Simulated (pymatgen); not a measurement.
# Na₂TiF₆: X-ray and neutron lines compared

Na₂TiF₆, trigonal, space group P3̄m1 (No. 164); a = 9.200 Å and c = 5.130 Å. The two patterns below are simulations from the same structure, for Fe Kα radiation (1.9373 Å) and neutrons of 1.622 Å (without magnetic scattering). The axis Q = 4π sin θ/λ doesn’t depend on the wavelength, so lines of the same planes stand at the same place.

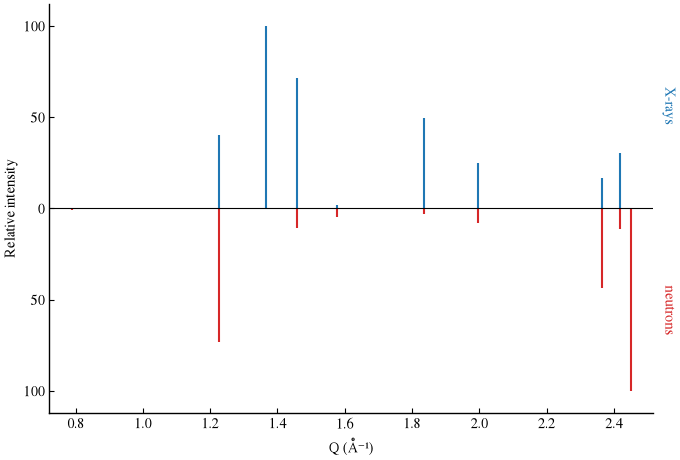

In the range that both cover, (110) (d = 4.600 Å) is the strongest line with X-rays and (002) (d = 2.565 Å) with neutrons. (001) goes from 40 % with X-rays to 73 % with neutrons. (011) goes from 72 % with X-rays to 11 % with neutrons. X-rays scatter from electrons, so Ti with 22 of them outweighs F with 9, and the atoms' scattering falls off towards high Q. Neutrons scatter from nuclei, without such a fall-off, and with scattering lengths that have nothing to do with the number of electrons: −3.4 fm for Ti, 3.6 fm for Na and 5.7 fm for F. The negative sign of Ti means a phase opposite to that of the other nuclei. The X-ray pattern was computed with B factors of 1.5 to 2.0 Å², the neutron pattern with the atoms at rest. Both patterns are scaled to their strongest line in the range shown; lines under about 1 % are missing.

Measured cost of the runs behind these results (pymatgen, Na2TiF6), all on 1 thread of Arm Neoverse N1, shared host:

| run | wall time |
| --- | --- |
| X-ray powder pattern | 2.9 s |
| neutron powder pattern | 2.9 s |
